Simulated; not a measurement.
## TbCo2B2C: which magnetic order is lowest

Does TbCo2B2C prefer parallel or opposed moments?

Main program and level: unnamed code; PBE with U = 6 eV on Tb f; plane-wave spin-polarised DFT, collinear, default PAW files, self-consistent single point.

In doubt: a part-filled 4f shell, where there is one, can sit in one of many states, so energies may not be the lowest and differences between runs may mislead.

## (1) Set-up

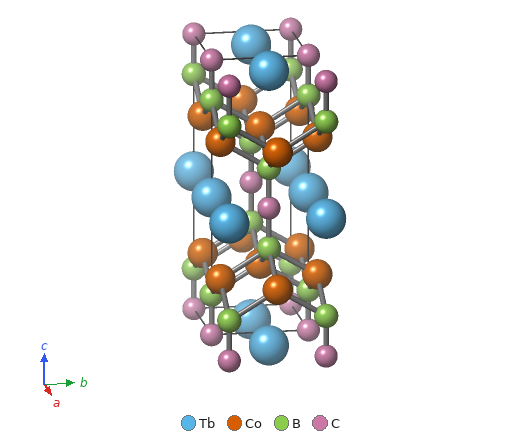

Start, viewed slightly off an axis; terbium blue, cobalt orange, boron green, carbon pink. 2×1×1 cells are drawn. This picture shows the conventional cell, with its axes. Some periodic images of atoms are drawn too.

## (2) Order 1, typed as ferro +++

The first start has every moment pointing the same way.

File input.yaml:

```yaml
crystal:
  lattice:
    - [-1.774477, 1.774477, 5.139977]
    - [1.774477, -1.774477, 5.139977]
    - [1.774477, 1.774477, -5.139977]
  atoms:
    - { symbol: Tb, position: [0.5, 0.5, 0.0], spin: 6.0 }
    - { symbol: Co, position: [0.25, 0.75, 0.5], spin: 2.0 }
    - { symbol: Co, position: [0.75, 0.25, 0.5], spin: 2.0 }
    - { symbol: B, position: [0.146107, 0.146107, 0.0] }
    - { symbol: B, position: [0.853893, 0.853893, 0.0] }
    - { symbol: C, position: [0.0, 0.0, 0.0] }
magnetization:
  spin_polarized: true
kpoints:
  mp_grid: { grid: [14, 14, 14] }
hamiltonian:
  xc: pbe
  hubbard: { sites: [{ species: Tb, l: f, u_eff: 6.0 }] }
scf:
  occupations: { method: fermi_dirac, width: 0.1 }
checkpoint:
  write: ground.run
  compress: false
  write_wavefunctions: false
  write_every: 100000
output:
  write_density: true
  write_potential: true
  elf: true
  volumetric_format: npy
```

Command:

```console
$ dft run input.yaml --threads 4 --pin off --max-ram 8192MiB --backend cpu --events-out ev --progress --plain --runs-dir out
```

Numbers of over 12 decimals in the logs are rounded to 6 here.

The log of the run:

```text
Tb: projections on atomic orbitals take those of the free atom [Kr 4d10] 4f9 5s2 5p6 5d0 6s2, of charge +0.00 (hamiltonian.pseudopotentials.projection_atoms); the dataset's partial waves leave at most 4.5e-4 of an orbital's norm unspanned inside its sphere
Co: projections on atomic orbitals take those of the free atom [Ne] 3s2 3p6 3d7 4s2, of charge +0.00 (hamiltonian.pseudopotentials.projection_atoms); the dataset's partial waves leave at most 1.4e-6 of an orbital's norm unspanned inside its sphere
B: projections on atomic orbitals take those of the free atom [He] 2s2 2p1, of charge +0.00 (hamiltonian.pseudopotentials.projection_atoms); the dataset's partial waves leave at most 3.0e-9 of an orbital's norm unspanned inside its sphere
C: projections on atomic orbitals take those of the free atom [He] 2s2 2p2, of charge +0.00 (hamiltonian.pseudopotentials.projection_atoms); the dataset's partial waves leave at most 3.7e-9 of an orbital's norm unspanned inside its sphere
Engine: dft, aarch64-unknown-linux-gnu
Pseudopotentials: kind: paw
Pseudopotential: Tb, paw, valence charge 19, recommended cutoff 420 eV (normal), Tb.paw
Pseudopotential: Co, paw, valence charge 17, recommended cutoff 420 eV (normal), Co.paw
Pseudopotential: B, paw, valence charge 3, recommended cutoff 420 eV (normal), B.paw
Pseudopotential: C, paw, valence charge 4, recommended cutoff 420 eV (normal), C.paw
Functional definition: PBE
  parameter kappa = 0.804
  parameter beta = 0.066725
  exchange = pbe_x(kappa = kappa, mu = beta*pi^2/3)
  correlation = pbe_c(beta = beta)
Crystal: 6 atoms, lattice volume = 64.738 Å³
Basis set: ecut = 420 eV, 1281 PW (Γ)
Bands: 45, of which v1, the nominal top of the filled ones, is band 32 counted from 1 (31 counted from 0)
Symmetry: 16 space group operations
Space group: I4/mmm (ITA 139), of the structure as read, at distance tolerance 4.0e-5 Å
Magnetic group: BNS 139.531 (UNI 1191), of the structure as read, at distance tolerance 4.0e-5 Å
k-points: 244 of 2744
Non-local potential: Tb, projectors of the file, l = 0: 3, l = 1: 2, l = 2: 2, l = 3: 3
Non-local potential: Co, projectors of the file, l = 0: 3, l = 1: 2, l = 2: 3, l = 3: 1
Non-local potential: B, projectors of the file, l = 0: 2, l = 1: 2, l = 2: 1
Non-local potential: C, projectors of the file, l = 0: 2, l = 1: 2, l = 2: 1
PAW form: soft (Blöchl's): semilocal exchange-correlation on the pseudo side does not see the compensation charge
PAW one-centre angular grid: Tb, 590 points (default); XC on 64 Gauss nodes
PAW one-centre angular grid: Co, 590 points (default); XC on 64 Gauss nodes
PAW one-centre angular grid: B, 110 points (default); XC on 64 Gauss nodes
PAW one-centre angular grid: C, 110 points (default); XC on 64 Gauss nodes
Initial density: superposition of atomic densities (chi_scale 0.1, normalization cell, long waves kept (reshape's long-wave potential 0.07 eV rms))
Starting moments: Σ|m| = 4 μB on 2 of 6 sites
Initial wavefunctions: pseudopotential atomic-orbital guess
Functional: x = pbe(κ = 0.804, μ = 0.219515), c = pbe(β = 0.066725)
SCF iter   1: F=—  HF=-20762.577071 eV  |F-HF|=—  |Δ(HF+E_count)|=         —  Δρ=1.33e-1 (↑6.14e-2 ↓1.33e-1)  dr2=1.29e1  dr2_m=4.50e0  M=7.319 μB ∫|m|=7.829 μB  β_m=0.30  ethr=3.10e-3  ⟨swp⟩=5.9  Hψ=79441  notcnv=0  defer=245
preconditioner: auto → Kerker (q_TF=auto, 2.716 Å⁻¹)  [metal: Δε(μ)=0.003 eV  Ē_g=10.186 eV  σ=0.100 eV  W_gap=0.01  n_scr=24 (ndim 8)  ℏωp=31.0 eV  f_vac=0.000  D(μ)=4.33/eV (n_scr^D=32)]
spin=Collinear: Kerker preconditioning applied to the charge; magnetization (m = ρ↑ − ρ↓) channel mixes plain (no charge-response kernel on spin).
SCF iter   2: F=—  HF=-20761.983516 eV  |F-HF|=—  |Δ(HF+E_count)|=   5.94e-1  Δρ=7.60e-2 (↑7.60e-2 ↓7.42e-2)  dr2=6.12e0  dr2_m=2.55e0  M=7.269 μB ∫|m|=7.799 μB  β_m=0.57  ethr=3.10e-3  ⟨swp⟩=2.4  Hψ=37433  notcnv=0  defer=3
SCF iter   3: F=—  HF=-20763.080548 eV  |F-HF|=—  |Δ(HF+E_count)|=    1.10e0  Δρ=1.53e-1 (↑4.94e-2 ↓1.53e-1)  dr2=2.40e1  dr2_m=1.68e0  M=6.569 μB ∫|m|=7.014 μB  β_m=0.19  ethr=3.10e-3  ⟨swp⟩=3.1  Hψ=47751  notcnv=0  defer=1  recentre
SCF iter   4: F=—  HF=-20761.400963 eV  |F-HF|=—  |Δ(HF+E_count)|=    1.68e0  Δρ=4.83e-2 (↑4.83e-2 ↓4.52e-2)  dr2=2.53e0  dr2_m=1.01e0  M=7.017 μB ∫|m|=7.458 μB  β_m=0.37  ethr=3.10e-3  ⟨swp⟩=2.9  Hψ=48797  notcnv=0
SCF iter   5: F=—  HF=-20760.889446 eV  |F-HF|=—  |Δ(HF+E_count)|=   5.12e-1  Δρ=1.38e-2 (↑1.38e-2 ↓1.17e-2)  dr2=1.82e-1  dr2_m=7.58e-2  M=6.575 μB ∫|m|=6.868 μB  β_m=0.68  ethr=3.10e-3  ⟨swp⟩=3.2  Hψ=44294  notcnv=0
SCF iter   6: F=—  HF=-20760.932999 eV  |F-HF|=—  |Δ(HF+E_count)|=   4.36e-2  Δρ=7.15e-3 (↑7.15e-3 ↓3.89e-3)  dr2=3.66e-2  dr2_m=9.01e-3  M=6.442 μB ∫|m|=6.629 μB  β_m=0.81  ethr=2.88e-4  ⟨swp⟩=2.3  Hψ=42990  notcnv=0
SCF iter   7: F=—  HF=-20760.937606 eV  |F-HF|=—  |Δ(HF+E_count)|=   4.61e-3  Δρ=4.05e-3 (↑4.05e-3 ↓2.34e-3)  dr2=7.88e-3  dr2_m=5.10e-3  M=6.349 μB ∫|m|=6.500 μB  β_m=0.87  ethr=5.81e-5  ⟨swp⟩=2.0  Hψ=32879  notcnv=0
SCF iter   8: F=—  HF=-20760.940400 eV  |F-HF|=—  |Δ(HF+E_count)|=   2.79e-3  Δρ=5.34e-3 (↑1.10e-3 ↓5.34e-3)  dr2=1.63e-2  dr2_m=3.49e-3  M=6.261 μB ∫|m|=6.390 μB  β_m=0.93  ethr=1.25e-5  ⟨swp⟩=2.5  Hψ=38855  notcnv=0
SCF iter   9: F=—  HF=-20760.940563 eV  |F-HF|=—  |Δ(HF+E_count)|=   1.63e-4  Δρ=2.29e-3 (↑2.29e-3 ↓1.59e-3)  dr2=1.77e-3  dr2_m=1.98e-3  M=6.196 μB ∫|m|=6.315 μB  β_m=0.97  ethr=1.25e-5  ⟨swp⟩=1.8  Hψ=27515  notcnv=0
SCF iter  10: F=—  HF=-20760.944038 eV  |F-HF|=—  |Δ(HF+E_count)|=   3.47e-3  Δρ=4.77e-3 (↑4.77e-3 ↓2.12e-3)  dr2=2.84e-2  dr2_m=1.11e-3  M=6.098 μB ∫|m|=6.218 μB  β_m=0.56  ethr=2.82e-6  ⟨swp⟩=2.2  Hψ=37232  notcnv=0  recentre
[...]
Initial density: handed on by an earlier stage of this run
Starting moments: Σ|m| = 4 μB on 2 of 6 sites; this step starts from the density that it was given
[...]
iteration 1: the SCF starts in the orbital order of the open f shells that the search before it chose, by its bands or by converging an SCF in each of two, with that order's moments; the next order that was found lies 6 meV higher
preconditioner: auto → Kerker (q_TF=auto, 2.716 Å⁻¹)  [metal: Δε(μ)=0.002 eV  Ē_g=10.882 eV  σ=0.100 eV  W_gap=0.00  n_scr=24 (ndim 8)  ℏωp=31.0 eV  f_vac=0.000  D(μ)=4.20/eV (n_scr^D=32)]
spin=Collinear: Kerker preconditioning applied to the charge; magnetization (m = ρ↑ − ρ↓) channel mixes plain (no charge-response kernel on spin).
[...]
SCF iter   5: F=—  HF=-20760.968945 eV  |F-HF|=—  |Δ(HF+E_count)|=   2.40e-3  Δρ=1.36e-3 (↑1.36e-3 ↓1.05e-3)  dr2=2.32e-3  dr2_m=2.23e-5  M=5.749 μB ∫|m|=6.550 μB  β_m=0.71  ethr=1.59e-6  ⟨swp⟩=2.0  Hψ=37787  notcnv=0  defer=1517
SCF iter   6: F=—  HF=-20760.968806 eV  |F-HF|=—  |Δ(HF+E_count)|=   1.38e-4  Δρ=6.70e-4 (↑6.70e-4 ↓3.91e-4)  dr2=4.49e-4  dr2_m=1.42e-5  M=5.748 μB ∫|m|=6.552 μB  β_m=0.70  ethr=1.59e-6  ⟨swp⟩=2.4  Hψ=33997  notcnv=0  defer=1542
SCF iter   7: F=—  HF=-20760.968730 eV  |F-HF|=—  |Δ(HF+E_count)|=   7.65e-5  Δρ=3.05e-4 (↑9.72e-5 ↓3.05e-4)  dr2=1.15e-4  dr2_m=8.18e-6  M=5.747 μB ∫|m|=6.554 μB  β_m=0.76  ethr=7.12e-7  ⟨swp⟩=2.0  Hψ=30048  notcnv=0  defer=1562
SCF iter   8: F=—  HF=-20760.968733 eV  |F-HF|=—  |Δ(HF+E_count)|=   3.36e-6  Δρ=3.34e-4 (↑1.42e-4 ↓3.34e-4)  dr2=1.22e-4  dr2_m=6.50e-6  M=5.745 μB ∫|m|=6.556 μB  β_m=0.88  ethr=1.83e-7  ⟨swp⟩=2.0  Hψ=24344  notcnv=0  defer=1562
SCF iter   9: F=—  HF=-20760.968732 eV  |F-HF|=—  |Δ(HF+E_count)|=   1.37e-6  Δρ=2.65e-4 (↑2.65e-4 ↓6.46e-5)  dr2=4.83e-5  dr2_m=6.84e-6  M=5.741 μB ∫|m|=6.563 μB  β_m=0.93  ethr=1.83e-7  ⟨swp⟩=2.1  Hψ=28773  notcnv=0  defer=1566
SCF iter  10: F=—  HF=-20760.968746 eV  |F-HF|=—  |Δ(HF+E_count)|=   1.39e-5  Δρ=4.13e-4 (↑4.13e-4 ↓2.03e-4)  dr2=2.07e-4  dr2_m=7.11e-6  M=5.737 μB ∫|m|=6.568 μB  β_m=0.42  ethr=7.67e-8  ⟨swp⟩=2.0  Hψ=26964  notcnv=0  defer=1566  recentre
SCF iter  11: F=—  HF=-20760.968731 eV  |F-HF|=—  |Δ(HF+E_count)|=   1.50e-5  Δρ=7.35e-5 (↑7.35e-5 ↓6.21e-5)  dr2=4.38e-7  dr2_m=2.37e-6  M=5.737 μB ∫|m|=6.568 μB  β_m=0.65  ethr=7.67e-8  ⟨swp⟩=2.0  Hψ=26034  notcnv=0  defer=1567
SCF iter  12: F=—  HF=-20760.968733 eV  |F-HF|=—  |Δ(HF+E_count)|=   2.06e-6  Δρ=3.71e-5 (↑2.29e-5 ↓3.71e-5)  dr2=2.11e-6  dr2_m=3.90e-8  M=5.730 μB ∫|m|=6.577 μB  β_m=0.67  ethr=6.95e-10  ⟨swp⟩=2.8  Hψ=40302  notcnv=0  defer=1574
SCF iter  13: F=—  HF=-20760.968733 eV  |F-HF|=—  |Δ(HF+E_count)|=   7.65e-8  Δρ=9.53e-6 (↑6.36e-6 ↓9.53e-6)  dr2=1.65e-7  dr2_m=4.88e-9  M=5.729 μB ∫|m|=6.579 μB  β_m=0.83  ethr=6.95e-10  ⟨swp⟩=1.5  Hψ=25256  notcnv=0  defer=1575
SCF iter  14: F=-20760.968733 eV  HF=-20760.968733 eV  |F-HF|=4.93e-9  |Δ(HF+E_count)|=   1.07e-8  Δρ=2.47e-6 (↑2.47e-6 ↓1.69e-6)  dr2=7.16e-9  dr2_m=5.74e-10  M=5.729 μB ∫|m|=6.579 μB  ethr=1.59e-10  ⟨swp⟩=6.3  Hψ=77765  notcnv=0
SCF 1 converged in 14 iterations: F = -20760.968733 eV  dr2 = 7.16e-9
  greatest PAW one-centre occupation: 1.000 electrons in one spin orbital (limit 2), on the Co atom at site 2 (counted from 0), in its partial waves of l = 0
SCF converged after 27 iterations (13 of them in the search for the orbital order of the open f shells)
Magnetization: 5.7292 μB (34.3646 up, 28.6354 down)
Absolute magnetization: 6.5790 μB (∫|ρ↑−ρ↓|, with the PAW one-centre terms)
Spin contamination: 0.3896 ħ² per cell (⟨S²⟩ above its minimum at these occupations)
Per-site moments (μB) at R_I (Å): [(5.962251, 1.035164), (-0.179300, 0.854326), (-0.179300, 0.854326), (0.00477072, 0.619564), (0.00477072, 0.619564), (-0.030260, 0.619564)]
Free energy (F): -20760.968733 eV
Harris-Foulkes:  -20760.968733 eV  (|F-HF|=4.93e-9)
Internal energy: -20760.834208 eV  (E = F + TS)
E sigma→0 (E₀):  -20760.901470 eV
Entropy (-TS):   -0.134525 eV (-22.421 meV/atom)
Fermi energy:    15.435693 eV
--- Per-component energies (eV) ---
  E_band       = -481.931684
  E_kinetic    = 1461.463020
  E_local      = -9542.192850  (includes V_loc(G=0)·N_el)
  E_nonlocal   = 1608.047549
  E_hartree    = 4018.717390
  E_xc         = -625.976787
  E_vxc        = -759.635017  (∫ρ·V_xc dr)
  E_hubbard    = 0.242908  (on-site DFT+U / exact-exchange correction)
  E_vhub       = -23.571041  (the Hubbard potential's part of the band-sum identity)
  E_paw        = -9995.775188  (= ΣΔE_a)
  E_vpaw       = -1263.481712  (= ΣTr[D̂ρ^β])
  E_aug_tail   = 0.000166  (compensation charges beyond the density's cutoff)
  E_ewald      = -7685.360415
  E_smearing   = -0.134525  (= −TS)
  E_closure    = 0.000000  (closes the sum)
  Σ components = -20760.968733   (vs F -20760.968733, Δ=0.00e0)
--- Band table (eV; the first three rows and the last of 488) ---
  k-point 0 ↑: bands = [... 28 lower, 13.9435, 14.9782, 15.1056, 15.2804, 15.2804, 15.6050, 15.6050, 15.6621, ... 9 higher]
  k-point 1 ↑: bands = [... 28 lower, 13.9853, 14.7024, 14.8545, 14.9384, 15.4580, 15.4973, 15.5984, 16.0120, ... 9 higher]
  k-point 2 ↑: bands = [... 28 lower, 14.0120, 14.3681, 14.5338, 14.8671, 15.1957, 15.2838, 15.4277, 16.6335, ... 9 higher]
  k-point 243 ↓: bands = [... 28 lower, 16.2012, 16.8215, 17.6421, 17.6421, 18.3875, 18.8187, 18.9404, 18.9404, ... 9 higher]
Occupation matrices written to <dir>
```

The job ended after 2.1 min (4 threads of Arm Neoverse V2, shared host; peak memory 1.5 GiB; 8.1 min of CPU time).

In the SCF lines HF is the Harris–Foulkes energy and dr2 the Hartree energy of the density residual, in eV; the loop may stop once dr2 is under the threshold and the program's other checks hold. Hψ counts applications of the Hamiltonian.

Site moment by atom:

```tsv
atom	site moment (μB)
Tb1	5.96
Co2	-0.18
Co3	-0.18
B4	0.00
B5	0.00
C6	-0.03
```

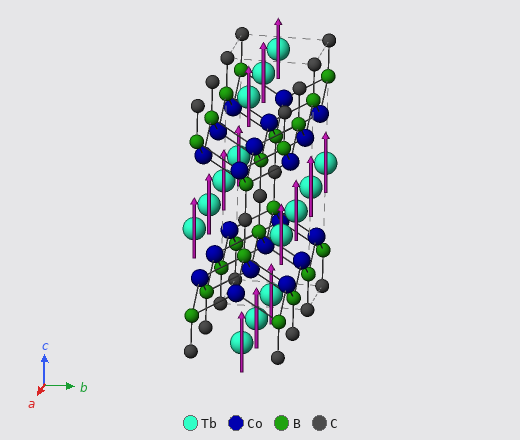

Site moment as arrows, the longest 5.96 μB. Up and down stand for the sign. Arrows give size and sign along the axis of quantisation, drawn up and down the page. 3×1×1 conventional cells are drawn. Some periodic images of atoms are drawn too.

The run ends ferromagnetic, with moments up to 5.96 μB; some typed moments turned over.

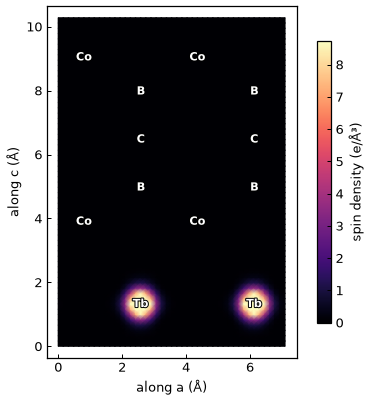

Spin density in the ac plane of the conventional cell at fractional y = 0.000, with atoms of Tb and Co and B and C within 0.2 Å of it. The map starts off the cell's origin, so that atoms lie inside it.

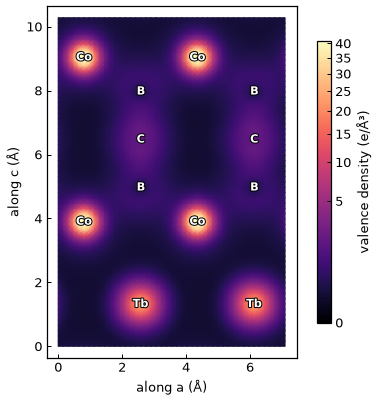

Valence density in the ac plane of the conventional cell at fractional y = 0.000, with atoms of Tb and Co and B and C within 0.2 Å of it. It is the smooth field of the valence electrons, not physical close to the nuclei. The map starts off the cell's origin, so that atoms lie inside it. The colour scale is stretched toward low values.

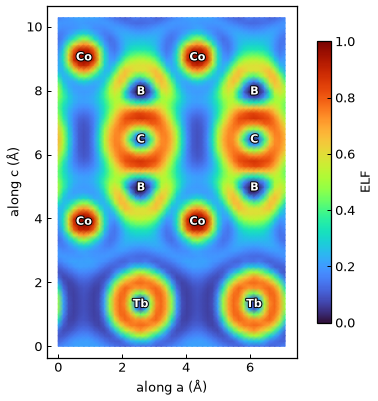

ELF in the ac plane of the conventional cell at fractional y = 0.000, with atoms of Tb and Co and B and C within 0.2 Å of it. It is the smooth field of the valence electrons, not physical close to the nuclei. The map starts off the cell's origin, so that atoms lie inside it.

[end of part 1 of 2]

[Logs and program files are shortened in this print: banners, set-up blocks, solver, clock and traceback lines can be left out without a mark of their own.]

[Logs are printed without paths, hosts, clocks, repeated set-up lines and the standing remarks that a program may print on its own settings, such as how far it seeks lower states.]

[Hosts, paths, dates, database ids (printed as entryN), source tags and the programs' standing remarks are cut or masked in the printed files.]

[Where a cell is said to come from a database of computed structures, the database is the Materials Project.]
